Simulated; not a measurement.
# From HSE06 to G0W0: BaZrO3 (Pm-3m), part 2 of 2

Aim: the quasiparticle gap of BaZrO3 (Pm-3m), starting from HSE06.

HSE06, then G0W0 on it, plane waves, PAW. Known limits of the many-body steps: finite bands, screening cutoff and k mesh; no spin-orbit coupling in G0W0.

So far. Step 2 (The starting point: HSE06): Over mesh and listed points the gap is 4.712 eV, from k = (0.500, 0.500, 0.500) to k = Γ. The least direct gap found is 4.982 eV, at k = Γ. The program's warnings for this run: stress exchange threshold loose; stress scf threshold loose.

In doubt: masses and optical values from hybrid runs of this build are listed as unsure (step 3), which bears on the screening that GW takes from such a start.

## Step 3: The quasiparticle correction

G0W0 replaces the xc potential by a self-energy built once from the orbitals of the start. Levels are corrected in the window of bands that the input names, at points of the mesh.

This step: G0W0 on HSE06, plane waves, PAW.

The input, input.yaml:

```yaml
crystal:
  lattice:
    - [4.19134, 0.0, 0.0]
    - [0.0, 4.19134, 0.0]
    - [0.0, 0.0, 4.19134]
  atoms:
    - { symbol: Ba, position: [0.0, 0.0, 0.0] }
    - { symbol: Zr, position: [0.5, 0.5, 0.5] }
    - { symbol: O, position: [0.0, 0.5, 0.5] }
    - { symbol: O, position: [0.5, 0.0, 0.5] }
    - { symbol: O, position: [0.5, 0.5, 0.0] }
kpoints:
  mp_grid: { grid: [4, 4, 4] }
hamiltonian:
  xc: hse06
scf:
  occupations: { method: fixed }
gw:
  n_empty_bands: 472
  ecut_chi: 200.0
  qp_bands: [v2, c2]
  qp_kpoints: band_edges
  screening: { model: contour_deformation }
```

Started as:

```bash
dft run input.yaml --threads 3 --pin off --max-ram 64512MiB --backend cuda --events-out ev --progress --plain --runs-dir out --devices 1 --max-vram 24GiB  # rebuilt from the run's record
```

Numbers of over 12 decimals in the logs are rounded to 6 here.

What it wrote:

```text
GPUs: using 1 of 1 available (devices: 1).
[...]
GPU FFT provider: cuFFT
GPU libraries: cuBLAS 13.8.1, cuFFT 12.4.0, cuSOLVER 12.3.2
Crystal: 5 atoms, lattice volume = 73.631 Å³
Basis set: ecut = 420 eV, 1419 PW (Γ)
Bands: 25, of which v1, the nominal top of the filled ones, is band 20 counted from 1 (19 counted from 0)
Symmetry: 48 space group operations
[...]
k-points: 10 of 64
[...]
GPU buffer pool allocated for 27000 grid points (all kernels)
[...]
SCF iter   1: F=—  HF=-11844.659262 eV  |F-HF|=—  |Δ(HF+E_count)|=         —  Δρ=9.57e-4  dr2=3.34e-4  ethr=1.77e-3  ⟨swp⟩=2.0  Hψ=1851  notcnv=0
[...]
SCF iter   2: F=-11844.660543 eV  HF=-11844.660453 eV  |F-HF|=8.96e-5  |Δ(HF+E_count)|=   1.19e-3  Δρ=4.28e-4  dr2=6.19e-5  ethr=8.34e-7  ⟨swp⟩=8.5  Hψ=1180  notcnv=0  defer=12
SCF 1 stopped early in 2 iterations: F = -11844.660543 eV  dr2 = 6.19e-5
[...]
GPU FFT provider: cuFFT
GPU libraries: cuBLAS 13.8.1, cuFFT 12.4.0, cuSOLVER 12.3.2
[...]
GPU buffer pool allocated for 27000 grid points (all kernels)
[...]
Frozen-core exchange: fock
SCF iter   1: F=—  HF=-11851.502966 eV  |F-HF|=—  |Δ(HF+E_count)|=         —  Δρ=1.07e-2  dr2=1.37e-1  ethr=1.55e-6  ⟨swp⟩=8.1  Hψ=1504  notcnv=0
[...]
SCF iter   6: F=-11851.476070 eV  HF=-11851.476077 eV  |F-HF|=7.31e-6  |Δ(HF+E_count)|=   2.08e-4  Δρ=1.35e-4  dr2=1.29e-5  ethr=1.64e-7  ⟨swp⟩=4.6  Hψ=837  notcnv=0
SCF 2 stopped early in 6 iterations: F = -11851.476070 eV  dr2 = 1.29e-5
[...]
hybrid outer 1: dexx = +2.148e-2 eV, tail = 5.31e-5 eV
GPU FFT provider: cuFFT
GPU libraries: cuBLAS 13.8.1, cuFFT 12.4.0, cuSOLVER 12.3.2
GPU buffer pool allocated for 27000 grid points (all kernels)
[...]
Frozen-core exchange: fock
SCF iter   1: F=—  HF=-11851.475841 eV  |F-HF|=—  |Δ(HF+E_count)|=         —  Δρ=3.21e-5  dr2=3.41e-7  ethr=6.63e-7  ⟨swp⟩=3.2  Hψ=567  notcnv=0
[...]
SCF iter   3: F=-11851.475844 eV  HF=-11851.475844 eV  |F-HF|=1.94e-9  |Δ(HF+E_count)|=   1.42e-7  Δρ=9.79e-6  dr2=3.31e-8  ethr=3.94e-11  ⟨swp⟩=3.3  Hψ=1338  notcnv=0
SCF 3 converged in 3 iterations: F = -11851.475844 eV  dr2 = 3.31e-8
[...]
NSCF: frozen V_eff on 10 k-points
Exchange-term sweep: 0 of 10 (spin, k) points
Exchange-term sweep: 1 of 10 (spin, k) points
Exchange-term sweep: 2 of 10 (spin, k) points
Exchange-term sweep: 3 of 10 (spin, k) points
Exchange-term sweep: 4 of 10 (spin, k) points
Exchange-term sweep: 5 of 10 (spin, k) points
Exchange-term sweep: 6 of 10 (spin, k) points
Exchange-term sweep: 7 of 10 (spin, k) points
Exchange-term sweep: 8 of 10 (spin, k) points
Exchange-term sweep: 9 of 10 (spin, k) points
Exchange-term sweep: 10 of 10 (spin, k) points
G₀W₀ screening: q 1/10
[... further progress lines ...]
[...]
Free energy (F): -11851.475844 eV
Frozen-core exchange: fock
[...]
Internal energy: -11851.475844 eV  (E = F + TS)
E sigma→0 (E₀):  -11851.475844 eV
Fermi energy:    8.803301 eV
[...]
--- Band table (eV; the first three rows and the last of 10) ---
  k-point 0: bands = [... 16 lower, 7.7203, 8.5341, 8.5341, 8.5341, 13.5159, 13.5159]
  k-point 1: bands = [... 16 lower, 7.3806, 7.4640, 8.3638, 8.3638, 13.7059, 14.7691]
  k-point 2: bands = [... 16 lower, 6.9908, 7.0828, 8.2585, 8.2585, 13.9323, 16.2140]
  k-point 9: bands = [... 16 lower, 6.1563, 8.8033, 8.8033, 8.8033, 16.4120, 16.4120]
  guard bands above this table: 3 of the run's 25 bands. The solve was not asked for them (output.publish_guard_bands: true or output.eigenvalues: true publishes all)
--- G₀W₀: contour deformation, 6 samples at zero and on the imaginary axis and 2 off it, 64 q-points, 472 empty bands' worth ---
  eigenvalues of the whole cell's RPA ε∞ on this k-mesh (on a slab, of 1 + 4πα/V) = 3.7680, 3.7680, 3.7680; static W/v taken at q = 0 is 0.265392
  bands read: the sum over 492 bands ends inside a degenerate multiplet in 4 slots, whose members it reads at an even weight; the widest, k=0: bands 492 to 494 (counted from 1) at 1/3 each
  gw.qp_kpoints: band_edges: 8 of 10 stored k-points solved, in 1 pass; an edge of the gap read off the rows below is read off those points alone
    valence top: of the k-points left out ik 3 came nearest to being solved in a further pass, in band 20 (counted from 1, as in the quasiparticle table): it holds the edge there only if its correction is more favourable than any solved in that band by at least 0.547 eV; those differ by 0.048 eV
    conduction bottom: of the k-points left out ik 3 came nearest to being solved in a further pass, in band 21 (counted from 1, as in the quasiparticle table): it holds the edge there only if its correction is more favourable than any solved in that band by at least 1.305 eV; those differ by 0.215 eV
    ik  band        ε_KS         Σx   Σc(E_QP)       V_xc       Z   E_QP_lin       E_QP  E_QP is
     0    19      8.5341   -26.3764     3.8995   -22.3257  0.7846     8.3826     8.3829  root
     0    20      8.5341   -26.3764     3.8995   -22.3257  0.7846     8.3826     8.3829  root
     0    21     13.5159    -9.1757    -4.6018   -14.2467  0.8401    13.9866    13.9851  root
     0    22     13.5159    -9.1757    -4.6018   -14.2467  0.8401    13.9866    13.9851  root
     1    19      8.3638   -26.4063     3.9189   -22.3242  0.7851     8.2004     8.2007  root
     1    20      8.3638   -26.4063     3.9189   -22.3242  0.7851     8.2004     8.2007  root
     1    21     13.7059    -9.3728    -4.6924   -14.5539  0.8379    14.1964    14.1947  root
     1    22     14.7691   -10.5535    -4.6802   -15.7823  0.8263    15.3200    15.3177  root
     2    19      8.2585   -26.5412     3.9614   -22.4089  0.7854     8.0874     8.0878  root
     2    20      8.2585   -26.5412     3.9614   -22.4089  0.7854     8.0874     8.0878  root
     2    21     13.9323    -9.6709    -4.8186   -15.0054  0.8346    14.4501    14.4482  root
     2    22     16.2140   -12.0462    -5.1080   -17.7886  0.8058    16.8525    16.8485  root
     4    19      7.9993   -26.6168     3.9497   -22.4729  0.7874     7.8048     7.8051  root
     4    20      8.3359   -24.9418     3.8591   -20.9005  0.7784     8.1534     8.1537  root
     4    21     15.0406   -10.9794    -4.8292   -16.3898  0.8214    15.6244    15.6217  root
     4    22     16.1869   -12.1764    -4.9942   -17.8091  0.8061    16.8293    16.8253  root
     5    19      7.8513   -26.8308     3.9992   -22.6228  0.7881     7.6422     7.6425  root
     5    20      8.7531   -25.4150     3.8764   -21.3930  0.7784     8.6073     8.6075  root
     5    21     16.1895   -12.3330    -4.9480   -17.9236  0.8054    16.8361    16.8322  root
     5    22     16.1895   -12.3330    -4.9480   -17.9236  0.8054    16.8361    16.8322  root
     7    19      8.2378   -24.8102     3.8541   -20.7638  0.7786     8.0452     8.0456  root
     7    20      8.3505   -24.8760     3.8734   -20.8267  0.7779     8.1743     8.1746  root
     7    21     15.7057   -11.1120    -4.8473   -16.5448  0.8174    16.2942    16.2912  root
     7    22     16.3972   -10.6143    -4.8510   -16.0277  0.8175    16.9626    16.9597  root
     8    19      8.2934   -24.8891     3.8648   -20.8404  0.7784     8.1091     8.1095  root
     8    20      8.7783   -25.4712     3.8785   -21.4525  0.7784     8.6379     8.6381  root
     8    21     16.5138   -11.2942    -4.8158   -16.7082  0.8127    17.1154    17.1121  root
     8    22     16.5138   -11.2942    -4.8158   -16.7082  0.8127    17.1154    17.1121  root
     9    19      8.8033   -25.5299     3.8810   -21.5147  0.7784     8.6689     8.6691  root
     9    20      8.8033   -25.5299     3.8810   -21.5147  0.7784     8.6689     8.6691  root
     9    21     16.4120    -7.3849    -4.2002   -12.0125  0.8521    16.8405    16.8393  root
     9    22     16.4120    -7.3849    -4.2002   -12.0125  0.8521    16.8405    16.8393  root
```

It took 27 s on 1 × NVIDIA H100 80GB HBM3 (shared by 3 runs) with 3 threads of AMD EPYC 7R13 (Zen 3), shared host; peak memory 1.9 GiB; 38 s of CPU time.

This step gave:

| Item | Value |
| --- | --- |
| bands summed | 492 |
| RPA ε∞ on this mesh (eigenvalues) | 3.768, 3.768, 3.768 |
| plane waves in the screening matrix | 461 |
| q-points in the mesh | 64 |
| G0W0 gap over the corrected points | 5.316 eV |
| k of the valence top | -0.5, -0.5, -0.5 |
| k of the conduction bottom | 0, 0, 0 |
| starting gap on the mesh | 4.713 eV |
| Z at the valence top | 0.7784 |
| Z at the conduction bottom | 0.8401 |
| least direct G0W0 gap over the corrected points | 5.602 eV |

Over 8 of 10 irreducible mesh points the G0W0 gap is 5.316 eV, from k = (-0.500, -0.500, -0.500) to k = Γ. The HSE06 gap of this run on the mesh is 4.713 eV. The two states that bound the G0W0 gap lie that far apart at the start, so the correction of the gap is 5.316 − 4.713 = +0.603 eV.

Labels follow the order of the start: v1 is the top filled band, c1 the lowest empty one; levels that stay degenerate share a row, the window can cut a multiplet, doubted levels are not marked in this list, bands outside the window were not corrected, and the list may be a part of the corrected levels. Levels before and after the correction, in eV, zero at the valence-band top of each column:

```tsv
	conduction bottom	valence top
HSE06	4.71	0.00
G0W0	5.32	0.00
```

```tsv
	level	occupation	energy (eV)
HSE06	Γ v2-v1	2	-0.269
HSE06	Γ c1-c2	0	4.713
HSE06	(-0.5 -0.5 -0.5) v2-v1	2	0.000
HSE06	(-0.5 -0.5 -0.5) c1-c2	0	7.609
G0W0	Γ v2-v1	2	-0.286
G0W0	Γ c1-c2	0	5.316
G0W0	(-0.5 -0.5 -0.5) v2-v1	2	0.000
G0W0	(-0.5 -0.5 -0.5) c1-c2	0	8.170
```

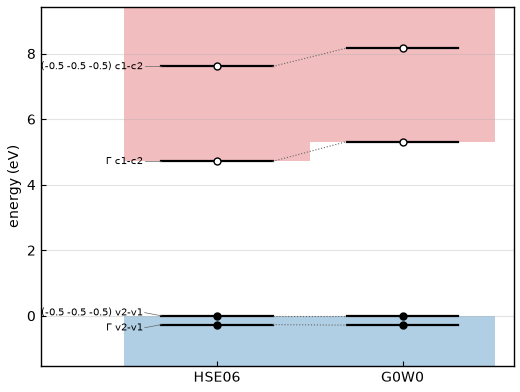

Levels before and after the correction. Shaded: valence and conduction bands. Filled marks are occupied levels, open marks empty ones.

The parts of the quasiparticle energy for the two states that bound the G0W0 gap, in eV on the run's own scale (QP = start + Σx + Σc − Vxc, with Σc at the quasiparticle energy):

```tsv
edge	k	band	start	Σx	Σc	Vxc	Z	QP
valence top	(-0.500, -0.500, -0.500)	19	8.803	−25.530	3.881	−21.515	0.778	8.669
conduction bottom	Γ	21	13.516	−9.176	−4.602	−14.247	0.840	13.985
```

For a hybrid start, Vxc holds its share of exact exchange.

## Step 4: The runs together

Each gap is the least one over the points named; times are wall times on shared hosts, not benchmarks. A G0W0 time includes the run's own self-consistent start. Runs with listed points see these and the mesh alone, so an edge that moves elsewhere is missed. Symmetry makes (0.500, 0.500, 0.500) and (-0.500, -0.500, -0.500) one point.

```tsv
level	mesh	files, cutoff	bands summed, screening	points	gap (eV)	valence top	conduction bottom	least direct gap (eV)	time
HSE06	4×4×4	soft_2 PAW, 420 eV	-	mesh and listed points	4.712	(0.500, 0.500, 0.500)	Γ	4.982	19 s
G0W0@HSE06	4×4×4	soft_2 PAW, 420 eV	492, 200 eV	8 of 10 irreducible mesh points	5.316	(-0.500, -0.500, -0.500)	Γ	5.602	27 s
```

## Step 5: What came out

```json
{
  "HSE06 gap over mesh and listed points": "4.712 eV, from k = (0.500, 0.500, 0.500) to k = Γ",
  "G0W0@HSE06 gap over 8 of 10 irreducible mesh points": "5.316 eV, from k = (-0.500, -0.500, -0.500) to k = Γ",
  "GW settings": "4×4×4 mesh, 472 empty bands, screening to 200 eV",
  "known limits": "finite bands, screening cutoff and k mesh; no spin-orbit coupling in G0W0"
}
```

In words: Over 8 of 10 irreducible mesh points the G0W0 gap is 5.316 eV, from k = (-0.500, -0.500, -0.500) to k = Γ. The HSE06 gap of this run on the mesh is 4.713 eV. The two states that bound the G0W0 gap lie that far apart at the start, so the correction of the gap is 5.316 − 4.713 = +0.603 eV. The valence state moves by 8.669 − 8.803 = −0.134 eV and the conduction state by 13.985 − 13.516 = +0.469 eV, on the run's own scale; how far single levels stand from their limit in bands is not shown. Both edges that HSE06 shows over mesh and listed points lie at k points where levels were corrected. Levels at other points were not corrected, so a lower G0W0 gap elsewhere in the zone is not ruled out. No second run with other bands and screening cutoff is shown, so the distance to the basis limit is not known. On another start, G0W0@PBE runs of this series (4×4×4 mesh, soft_2 PAW; not shown as steps) give 4.596 eV with 187 bands and 100 eV and 4.728 eV with 492 bands and 200 eV. G0W0 on other starts in this series, not shown as steps and not all at these settings: 4.728 eV on PBE (4×4×4, soft_2 PAW, 492 bands, 200 eV) and 5.544 eV on PBE0 (4×4×4, soft_2 PAW, 492 bands, 200 eV). Two runs of this series at another level, not shown as steps, test spin-orbit coupling. PBE+SOC against PBE: 3.210 − 3.240 = −0.030 eV, with the same mesh, set of files (read in its fully relativistic form for the spin-orbit run) and cutoff, and both edges at the same k points. The spin-orbit run sees mesh and listed points alone, so its gap is an upper bound: the coupling can move an edge off these points, and the change over the zone, its sign included where it is small, is not known. What spin-orbit coupling does to the G0W0 levels was not computed, so no sum with the G0W0 gap is formed. The G0W0 runs are scalar-relativistic. This is the ideal cubic cell; tilts or off-centring, which many perovskites show locally, are not in it. No pair of G0W0 runs that differ in the mesh alone is shown (4×4×4 is a supercell whose nearest images lie 17 Å apart), so the error from the mesh is not known here. G0W0 is shown with one set of atomic data (soft_2 PAW), so the error from the files is not known here.

[Paths, hosts, dates, memory and timing lines, banners, echoed tables and standing remarks are left out of the program output.]

[Logs are printed without paths, hosts, clocks, repeated set-up lines and the standing remarks that a program may print on its own settings, such as how far it seeks lower states.]

[Runs of the session that timed out or met a known fault of the program may be left out.]

[Cells called generated may have been cut or substituted from an entry of the Crystallography Open Database or the Materials Project.]

[Hosts, paths, dates, database ids (printed as entryN), source tags and the programs' standing remarks are cut or masked in the printed files.]

[Where an RPA ε∞ is given, it is that of the G0W0 mesh and is not shown converged in it. Names of k-points follow the symmetry that the program found, which can be lower than the space group named. Band edges on a path are those of the sampled points; other points can move an edge, and change direct to indirect where valleys lie close.]

[Hybrid gaps are those of their k-mesh and are not shown converged in it.]
